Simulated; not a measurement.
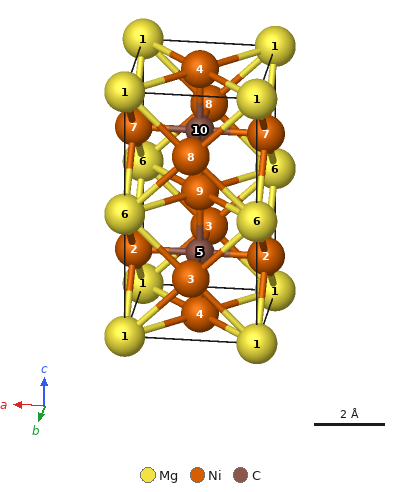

The structure (ball-and-stick view of the cell of the calculation, seen at an oblique angle; atoms are numbered from 1 in the order of the input).

**MgNi3C: single-point calculation**

System: MgNi3C (Pm-3m, 10 atoms in the cell).
Method: DFT PBE, scalar-relativistic, plane waves, PAW, spin-polarised.

The structure derives from an entry of the Crystallography Open Database. Figures and captions count atoms from 1; the log counts them from 0 in places.

**Input file**
```yaml
crystal:
  lattice:
    - [3.8187402655, 0.0, 0.0]
    - [0.0, 3.8187402655, 0.0]
    - [0.0, 0.0, 7.637480531]
  atoms:
    - { symbol: Mg, position: [0.0, 0.0, 0.0] }
    - { symbol: Ni, position: [0.0, 0.5, 0.25], spin: 0.8 }
    - { symbol: Ni, position: [0.5, 0.0, 0.25], spin: 0.8 }
    - { symbol: Ni, position: [0.5, 0.5, 0.0], spin: 0.8 }
    - { symbol: C, position: [0.5, 0.5, 0.25] }
    - { symbol: Mg, position: [0.0, 0.0, 0.5] }
    - { symbol: Ni, position: [0.0, 0.5, 0.75], spin: 0.8 }
    - { symbol: Ni, position: [0.5, 0.0, 0.75], spin: 0.8 }
    - { symbol: Ni, position: [0.5, 0.5, 0.5], spin: 0.8 }
    - { symbol: C, position: [0.5, 0.5, 0.75] }
basis:
  ecutwfc: 420
  ecutrho_ratio: 4
kpoints:
  mp_grid: { grid: [8, 8, 4] }
hamiltonian:
  xc: pbe
scf:
  occupations: { method: gaussian, width: 0.05 }
  lower_state_search: "off"
output:
  forces: true
  stress: true
  eigenvalues: true
  populations: true
magnetization:
  spin_polarized: true
```

Run on 2 threads of Intel Xeon (Granite Rapids), 32 GiB of memory available, shared host.

Launched with:
```bash
dft run input.yaml --threads 2 --pin off --max-ram 5120MiB --backend cpu --events-out ev --progress --plain --runs-dir out
```

**Output**
```
Engine: dft, x86_64-unknown-linux-gnu
Pseudopotentials: kind: paw
Pseudopotential: Mg, paw, valence charge 10, recommended cutoff 420 eV (normal), Mg.paw
Pseudopotential: Ni, paw, valence charge 18, recommended cutoff 420 eV (normal), Ni.paw
Pseudopotential: C, paw, valence charge 4, recommended cutoff 420 eV (normal), C.paw
Functional definition: PBE
  parameter kappa = 0.804
  parameter beta = 0.06672455060314922
  exchange = pbe_x(kappa = kappa, mu = beta*pi^2/3)
  correlation = pbe_c(beta = beta)
Crystal: 10 atoms, lattice volume = 111.376 Å³
Basis set: ecut = 420 eV, 2153 PW (Γ), exchange–correlation on 54×54×108 points (8 copies of the dense FFT grid, shifted against one another)
Bands: 85, of which v1, the nominal top of the filled ones, is band 68 counted from 1 (67 counted from 0)
Symmetry: 32 space group operations
Space group: Pm-3m (ITA 221), of the structure as read, at distance tolerance 4.8e-5 Å
Magnetic group: BNS 221.92 (UNI 1594), of the structure as read, at distance tolerance 4.8e-5 Å
k-points: 45 of 256
Non-local potential: Mg, projectors of the file, l = 0: 3, l = 1: 2, l = 2: 1
Non-local potential: Ni, projectors of the file, l = 0: 3, l = 1: 2, l = 2: 3, l = 3: 1
Non-local potential: C, projectors of the file, l = 0: 2, l = 1: 2, l = 2: 1
PAW form: soft (Blöchl's): semilocal exchange-correlation on the pseudo side does not see the compensation charge
PAW one-centre angular grid: Mg, 110 points (default); XC on 64 Gauss nodes
PAW one-centre angular grid: Ni, 590 points (default); XC on 64 Gauss nodes
PAW one-centre angular grid: C, 110 points (default); XC on 64 Gauss nodes
Initial density: superposition of atomic densities (chi_scale 0.1, normalization cell, long waves kept (reshape's long-wave potential 0.01 eV rms))
Starting moments: Σ|m| = 4.8 μB on 6 of 10 sites
Initial wavefunctions: pseudopotential atomic-orbital guess
Functional: x = pbe(κ = 0.804, μ = 0.2195149727645171), c = pbe(β = 0.06672455060314922)
iter 1 solved again at ethr=2.69e-3 eV; its pass at ethr=3.10e-3 eV (dr2=3.66e0 eV) is discarded
SCF iter   1: F=—  HF=-39389.477472 eV  |F-HF|=—  |Δ(HF+E_count)|=         —  Δρ=7.67e-2 (↑3.82e-2 ↓7.67e-2)  dr2=3.65e0  dr2_m=2.16e0  M=1.787 μB ∫|m|=2.081 μB  β_m=0.30  ethr=2.69e-3  ⟨swp⟩=1.2  Hψ=33085  notcnv=0
preconditioner: auto → Kerker (q_TF=auto, 2.821 Å⁻¹)  [metal: Δε(μ)=0.010 eV  Ē_g=8.630 eV  σ=0.050 eV  W_gap=0.11  n_scr=38 (ndim 8)  ℏωp=29.9 eV  f_vac=0.000  D(μ)=11.09/eV (n_scr^D=150)]
spin=Collinear: Kerker preconditioning applied to the charge; magnetization (m = ρ↑ − ρ↓) channel mixes plain (no charge-response kernel on spin).
SCF iter   2: F=—  HF=-39389.271174 eV  |F-HF|=—  |Δ(HF+E_count)|=   2.06e-1  Δρ=4.60e-2 (↑3.51e-2 ↓4.60e-2)  dr2=1.29e0  dr2_m=1.17e0  M=1.759 μB ∫|m|=2.021 μB  β_m=0.30  ethr=2.68e-3  ⟨swp⟩=2.0  Hψ=9095  notcnv=0
SCF iter   3: F=—  HF=-39389.128075 eV  |F-HF|=—  |Δ(HF+E_count)|=   1.43e-1  Δρ=3.52e-2 (↑2.26e-2 ↓3.52e-2)  dr2=4.70e-1  dr2_m=7.72e-1  M=1.607 μB ∫|m|=1.843 μB  β_m=0.30  ethr=9.52e-4  ⟨swp⟩=2.0  Hψ=9363  notcnv=0  defer=691
SCF iter   4: F=—  HF=-39389.096390 eV  |F-HF|=—  |Δ(HF+E_count)|=   3.17e-2  Δρ=2.31e-2 (↑2.18e-2 ↓2.31e-2)  dr2=9.30e-2  dr2_m=4.98e-1  M=1.485 μB ∫|m|=1.703 μB  β_m=0.30  ethr=3.45e-4  ⟨swp⟩=2.0  Hψ=9745  notcnv=0  defer=864
SCF iter   5: F=—  HF=-39389.108676 eV  |F-HF|=—  |Δ(HF+E_count)|=   1.23e-2  Δρ=1.91e-2 (↑1.91e-2 ↓1.50e-2)  dr2=2.41e-2  dr2_m=2.92e-1  M=1.442 μB ∫|m|=1.634 μB  β_m=0.30  ethr=6.84e-5  ⟨swp⟩=2.0  Hψ=10694  notcnv=0  defer=864
SCF iter   6: F=—  HF=-39389.127846 eV  |F-HF|=—  |Δ(HF+E_count)|=   1.92e-2  Δρ=1.62e-2 (↑1.62e-2 ↓1.25e-2)  dr2=2.85e-2  dr2_m=2.04e-1  M=1.347 μB ∫|m|=1.523 μB  β_m=0.30  ethr=1.77e-5  ⟨swp⟩=1.7  Hψ=8469  notcnv=0  defer=861
SCF iter   7: F=—  HF=-39389.140387 eV  |F-HF|=—  |Δ(HF+E_count)|=   1.25e-2  Δρ=1.40e-2 (↑1.40e-2 ↓1.07e-2)  dr2=1.36e-2  dr2_m=1.54e-1  M=1.240 μB ∫|m|=1.401 μB  β_m=0.30  ethr=1.77e-5  ⟨swp⟩=1.7  Hψ=7424  notcnv=0  defer=861
SCF iter   8: F=—  HF=-39389.147355 eV  |F-HF|=—  |Δ(HF+E_count)|=   6.97e-3  Δρ=1.14e-2 (↑1.14e-2 ↓1.05e-2)  dr2=1.69e-3  dr2_m=1.23e-1  M=1.127 μB ∫|m|=1.276 μB  β_m=0.30  ethr=9.97e-6  ⟨swp⟩=1.3  Hψ=7247  notcnv=0  defer=861
SCF iter   9: F=—  HF=-39389.154646 eV  |F-HF|=—  |Δ(HF+E_count)|=   7.29e-3  Δρ=1.07e-2 (↑8.93e-3 ↓1.07e-2)  dr2=2.86e-3  dr2_m=9.86e-2  M=1.029 μB ∫|m|=1.163 μB  β_m=0.30  ethr=1.24e-6  ⟨swp⟩=2.1  Hψ=12621  notcnv=0  defer=861
Mixer restart at iter 9: flushing history
spin-set hold released at iteration 9 (site moments contracting): the magnetisation degrees of freedom join the quasi-Newton model from the next iteration; the mixer history was flushed
SCF iter  10: F=—  HF=-39389.160761 eV  |F-HF|=—  |Δ(HF+E_count)|=   6.11e-3  Δρ=8.95e-3 (↑8.16e-3 ↓8.95e-3)  dr2=8.53e-4  dr2_m=7.46e-2  M=0.955 μB ∫|m|=1.076 μB  β_m=0.36  ethr=1.24e-6  ⟨swp⟩=1.5  Hψ=8498  notcnv=0  defer=861
SCF iter  11: F=—  HF=-39389.177038 eV  |F-HF|=—  |Δ(HF+E_count)|=   1.63e-2  Δρ=6.32e-3 (↑2.44e-3 ↓6.32e-3)  dr2=1.31e-2  dr2_m=1.86e-2  M=0.715 μB ∫|m|=0.791 μB  β_m=0.46  ethr=6.27e-7  ⟨swp⟩=2.5  Hψ=12110  notcnv=0  defer=861
SCF iter  12: F=—  HF=-39389.179526 eV  |F-HF|=—  |Δ(HF+E_count)|=   2.49e-3  Δρ=3.07e-3 (↑1.68e-3 ↓3.07e-3)  dr2=1.72e-2  dr2_m=1.02e-3  M=0.533 μB ∫|m|=0.557 μB  β_m=0.38  ethr=6.27e-7  ⟨swp⟩=2.5  Hψ=14455  notcnv=0  defer=861
SCF iter  13: F=—  HF=-39389.179188 eV  |F-HF|=—  |Δ(HF+E_count)|=   3.37e-4  Δρ=1.64e-3 (↑7.77e-4 ↓1.64e-3)  dr2=3.94e-3  dr2_m=3.70e-4  M=0.549 μB ∫|m|=0.574 μB  β_m=0.32  ethr=6.27e-7  ⟨swp⟩=2.0  Hψ=12489  notcnv=0  defer=861
SCF iter  14: F=—  HF=-39389.179122 eV  |F-HF|=—  |Δ(HF+E_count)|=   6.60e-5  Δρ=5.95e-4 (↑3.39e-4 ↓5.95e-4)  dr2=4.60e-4  dr2_m=6.66e-5  M=0.563 μB ∫|m|=0.590 μB  β_m=0.66  ethr=6.27e-7  ⟨swp⟩=2.0  Hψ=9306  notcnv=0  defer=861
SCF iter  15: F=—  HF=-39389.179192 eV  |F-HF|=—  |Δ(HF+E_count)|=   6.96e-5  Δρ=1.92e-4 (↑1.92e-4 ↓8.70e-5)  dr2=9.86e-6  dr2_m=1.89e-5  M=0.568 μB ∫|m|=0.591 μB  β_m=0.74  ethr=3.39e-7  ⟨swp⟩=2.0  Hψ=8626  notcnv=0  defer=861
SCF iter  16: F=—  HF=-39389.179030 eV  |F-HF|=—  |Δ(HF+E_count)|=   1.62e-4  Δρ=3.97e-5 (↑3.42e-5 ↓3.97e-5)  dr2=4.41e-7  dr2_m=1.24e-6  M=0.559 μB ∫|m|=0.579 μB  β_m=0.87  ethr=7.25e-9  ⟨swp⟩=2.0  Hψ=10069  notcnv=0  defer=861
SCF iter  17: F=—  HF=-39389.179031 eV  |F-HF|=—  |Δ(HF+E_count)|=   1.01e-6  Δρ=1.95e-5 (↑6.87e-6 ↓1.95e-5)  dr2=1.97e-7  dr2_m=1.44e-7  M=0.557 μB ∫|m|=0.576 μB  β_m=0.94  ethr=3.24e-10  ⟨swp⟩=2.1  Hψ=10754  notcnv=0  defer=861
iter 18 did not close the SCF: its close was put off for a magnetic moment that had not settled (scf_convergence_deferred on its scf_iter line)
SCF iter  18: F=-39389.179031 eV  HF=-39389.179031 eV  |F-HF|=4.90e-8  |Δ(HF+E_count)|=   6.45e-8  Δρ=5.97e-6 (↑5.55e-6 ↓5.97e-6)  dr2=5.49e-8  dr2_m=1.75e-8  M=0.556 μB ∫|m|=0.576 μB  β_m=0.97  ethr=7.35e-11  ⟨swp⟩=9.3  Hψ=31967  notcnv=0
SCF iter  19: F=-39389.179031 eV  HF=-39389.179031 eV  |F-HF|=3.32e-9  |Δ(HF+E_count)|=   6.80e-9  Δρ=1.35e-6 (↑1.29e-6 ↓1.35e-6)  dr2=4.16e-9  dr2_m=2.85e-10  M=0.556 μB ∫|m|=0.575 μB  ethr=4.04e-11  ⟨swp⟩=2.0  Hψ=22204  notcnv=0
SCF 1 converged in 19 iterations: F = -39389.179031 eV  dr2 = 4.16e-9
  greatest PAW one-centre occupation: 1.001 electrons in one spin orbital (limit 2), on the Ni atom at site 6 (counted from 0), in its partial waves of l = 1
```

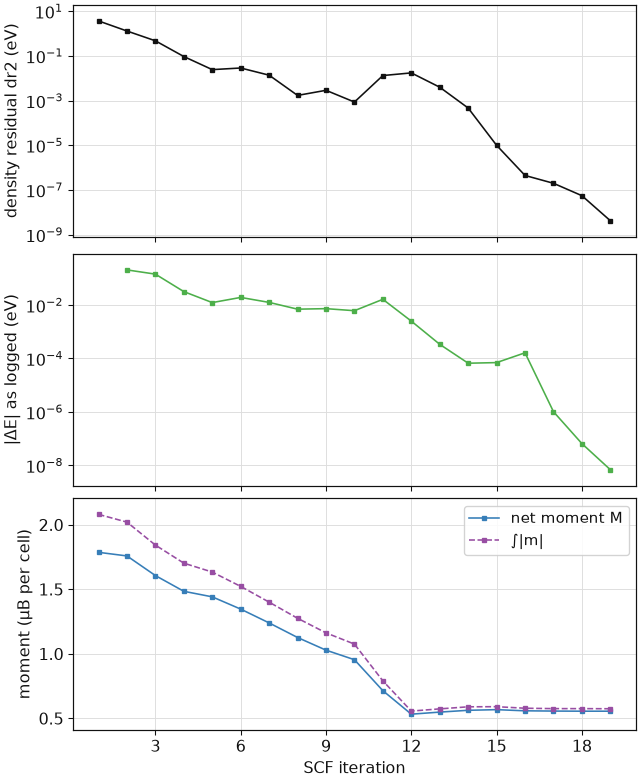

Convergence of the self-consistent field: density residual dr2, size of the energy change and magnetic moment against the SCF iteration. The residual comes down, with one marked jump up, by a factor of about 15, at step 11. The net moment goes from 1.8 to 0.6 μB per cell.

```
SCF converged after 19 iterations
Magnetization: 0.5558 μB (68.2779 up, 67.7221 down)
Absolute magnetization: 0.5752 μB (∫|ρ↑−ρ↓|, with the PAW one-centre terms)
Spin contamination: 0.0009 ħ² per cell (⟨S²⟩ above its minimum at these occupations)
Per-site moments (μB) at R_I (Å): [(-0.0009999398413838949, 1.1138560691466313), (0.08040443370473119, 0.7876151797593749), (0.08040443370473131, 0.7876151797593749), (0.08040965267861593, 0.7876151797593749), (0.01982275989608838, 0.7876151797593749), (-0.0009999398413840063, 1.1138560691466313), (0.08040443370473112, 0.7876151797593749), (0.08040443370473137, 0.7876151797593749), (0.08040965267861575, 0.7876151797593748), (0.019822759896088255, 0.7876151797593748)]
Free energy (F): -39389.179031 eV
Harris-Foulkes:  -39389.179031 eV  (|F-HF|=3.32e-9)
Internal energy: -39389.163257 eV  (E = F + TS)
E sigma→0 (E₀):  -39389.171144 eV
Entropy (-TS):   -0.015775 eV (-1.577 meV/atom)
Fermi energy:    14.365209 eV
--- Per-component energies (eV) ---
  E_band       = -2604.127295
  E_kinetic    = 2031.887090
  E_local      = -26531.023502  (includes V_loc(G=0)·N_el)
  E_nonlocal   = 4066.985507
  E_hartree    = 10959.058249
  E_xc         = -665.091252
  E_vxc        = -853.085051  (∫ρ·V_xc dr)
  E_paw        = -10570.056690  (= ΣΔE_a)
  E_vpaw       = -3237.023161  (= ΣTr[D̂ρ^β])
  E_aug_tail   = 0.003849  (compensation charges beyond the density's cutoff)
  E_ewald      = -18680.926508
  E_smearing   = -0.015775  (= −TS)
  E_closure    = -0.000000  (closes the sum)
  Σ components = -39389.179031   (vs F -39389.179031, Δ=0.00e0)
--- Forces (eV/Å), atoms counted from 1 ---
  atom   1  Mg    -0.00000000    -0.00000000     0.00000000
  atom   2  Ni     0.00000000    -0.00000000     0.00000000
  atom   3  Ni     0.00000000     0.00000000     0.00000000
  atom   4  Ni     0.00000000     0.00000000     0.00000000
  atom   5  C      0.00000000     0.00000000     0.00000000
  atom   6  Mg    -0.00000000     0.00000000    -0.00000000
  atom   7  Ni     0.00000000    -0.00000000     0.00000000
  atom   8  Ni     0.00000000     0.00000000     0.00000000
  atom   9  Ni     0.00000000     0.00000000     0.00000000
  atom  10  C      0.00000000     0.00000000     0.00000000
  max |Σ_I F_I| component: 1.98e-28 eV/Å
--- Stress (GPa, compression-positive) ---
        0.008519       0.000000       0.000000
       -0.000000       0.008519       0.000000
        0.000000       0.000000       0.008621
  P = ⅓ Tr σ = 0.0086 GPa (0.086 kbar)
--- Band table (eV; the first three rows and the last of 90) ---
  k-point 0 ↑: bands = ["-88.9130", "-88.9092", "-88.9054", "-88.9016", "-88.9016", "-88.9016", "-60.6860", "-60.6859", "-49.7491", "-49.7491", "-49.7491", "-49.7483", "-49.7483", "-49.7474", "-49.1004", "-49.0984", "-49.0984", "-49.0984", "-49.0957", "-49.0957", "-49.0949", "-49.0949", "-49.0918", "-49.0914", "-49.0914", "-49.0914", "-27.4437", "-27.4412", "-27.4412", "-27.4411", "-27.4411", "-27.4411", "0.8875", "1.6712", "7.2421", "8.1458", "9.9984", "9.9984", "10.2392", "10.3728", "10.9726", "10.9726", "10.9726", "11.0397", "11.0397", "11.0397", "11.2304", "11.3523", "11.3523", "11.6135", "11.6135", "12.2306", "12.6722", "12.6763", "12.7261", "12.7261", "12.7976", "12.9911", "12.9911", "13.0022", "13.0022", "13.0022", "13.3553", "13.5969", "13.5969", "13.5969", "13.5977", "13.8809", "14.4764", "14.4764", "17.5321", "17.6685", "18.3904", "19.3391", "19.3391", "19.6179", "19.6179", "19.6179", "20.0276", "20.0276", "20.2461", "21.4144", "22.6972", "22.6972", "25.4118"]
  k-point 1 ↑: bands = ["-88.9126", "-88.9101", "-88.9045", "-88.9020", "-88.9016", "-88.9016", "-60.6860", "-60.6859", "-49.7490", "-49.7490", "-49.7488", "-49.7484", "-49.7484", "-49.7476", "-49.1001", "-49.0987", "-49.0982", "-49.0982", "-49.0966", "-49.0966", "-49.0938", "-49.0938", "-49.0917", "-49.0917", "-49.0917", "-49.0914", "-27.4433", "-27.4415", "-27.4411", "-27.4411", "-27.4411", "-27.4411", "0.9831", "1.5316", "7.5470", "8.1924", "9.7355", "10.0762", "10.0762", "10.3212", "10.6308", "10.6308", "10.8941", "11.0650", "11.1994", "11.3245", "11.3245", "11.3942", "11.4461", "11.5941", "11.5941", "12.0361", "12.7075", "12.7269", "12.7527", "12.8307", "12.9140", "12.9749", "12.9978", "12.9978", "13.0097", "13.0097", "13.4726", "13.5970", "13.5976", "13.7017", "13.7017", "13.8291", "14.3273", "14.3273", "17.6489", "17.7149", "18.3417", "18.6560", "19.4000", "19.6920", "19.6920", "19.9427", "19.9931", "19.9931", "20.7036", "22.0723", "22.9674", "22.9674", "24.2569"]
  k-point 2 ↑: bands = ["-88.9116", "-88.9116", "-88.9031", "-88.9031", "-88.9016", "-88.9016", "-60.6859", "-60.6859", "-49.7487", "-49.7487", "-49.7487", "-49.7487", "-49.7482", "-49.7482", "-49.0994", "-49.0994", "-49.0976", "-49.0976", "-49.0976", "-49.0976", "-49.0926", "-49.0926", "-49.0926", "-49.0926", "-49.0916", "-49.0916", "-27.4424", "-27.4424", "-27.4411", "-27.4411", "-27.4411", "-27.4411", "1.2363", "1.2363", "8.0988", "8.0988", "9.5952", "9.5952", "10.2989", "10.2989", "10.2989", "10.2989", "11.1294", "11.1294", "11.2647", "11.2647", "11.5142", "11.5142", "11.5142", "11.5142", "11.7027", "11.7027", "12.7255", "12.7255", "12.9056", "12.9056", "12.9273", "12.9273", "13.0099", "13.0099", "13.0099", "13.0099", "13.5973", "13.5973", "13.6795", "13.6795", "13.9939", "13.9939", "13.9939", "13.9939", "17.7904", "17.7904", "18.2957", "18.2957", "19.5953", "19.5953", "19.8603", "19.8603", "19.8603", "19.8603", "22.3573", "22.3573", "23.4204", "23.4204", "23.7844"]
  k-point 44 ↓: bands = ["-88.8044", "-88.8044", "-88.8044", "-88.8044", "-88.8044", "-88.8044", "-60.6860", "-60.6860", "-49.6806", "-49.6806", "-49.6150", "-49.6150", "-49.6037", "-49.6037", "-49.0316", "-49.0316", "-49.0239", "-49.0239", "-49.0239", "-49.0239", "-48.9874", "-48.9874", "-48.9874", "-48.9874", "-48.9798", "-48.9798", "-27.4433", "-27.4433", "-27.4433", "-27.4433", "-27.4422", "-27.4422", "2.8584", "2.8584", "7.5614", "7.5614", "7.5614", "7.5614", "8.5367", "8.5367", "10.6783", "10.6783", "11.6294", "11.6294", "11.6294", "11.6294", "12.3023", "12.3023", "12.3178", "12.3178", "12.3178", "12.3178", "12.4870", "12.4870", "12.5734", "12.5734", "12.5889", "12.5889", "12.5889", "12.5889", "13.3817", "13.3817", "13.5557", "13.5557", "13.8782", "13.8782", "14.2671", "14.2671", "14.2671", "14.2671", "15.5011", "15.5011", "17.2701", "17.2701", "17.2701", "17.2701", "20.2026", "20.2026", "21.2836", "21.2836", "23.1420", "23.1420", "23.1420", "23.1420", "27.7812"]
--- Löwdin populations: 10 sites ---
  site symbol       q [e]    m [muB]
     0     Mg      8.9328    -0.0043
     1     Ni     17.6995     0.0811
     2     Ni     17.6995     0.0811
     3     Ni     17.6995     0.0811
     4      C      5.0415     0.0446
     5     Mg      8.9328    -0.0043
     6     Ni     17.6995     0.0811
     7     Ni     17.6995     0.0811
     8     Ni     17.6995     0.0811
     9      C      5.0415     0.0446
  spilling = 0.013635 (of n_electrons = 136.000000)
```

**Key numbers**

| quantity | value |
| --- | --- |
| outcome | converged |
| space group (tolerance 0.01 Å) | Pm-3m (221) |
| electrons treated | 136 |
| free energy | −39389.1790 eV |
| Fermi energy | 14.365 eV |
| gap on the k-point mesh | none (metallic) |
| net moment of the cell | 0.56 μB |
| integrated absolute moment | 0.58 μB |
| pressure | 0.01 GPa |
| largest force (length of the vector) | under 0.001 eV/Å |
| wall time | 25 s (CPU time 48 s) |
| peak memory | 0.87 GiB |
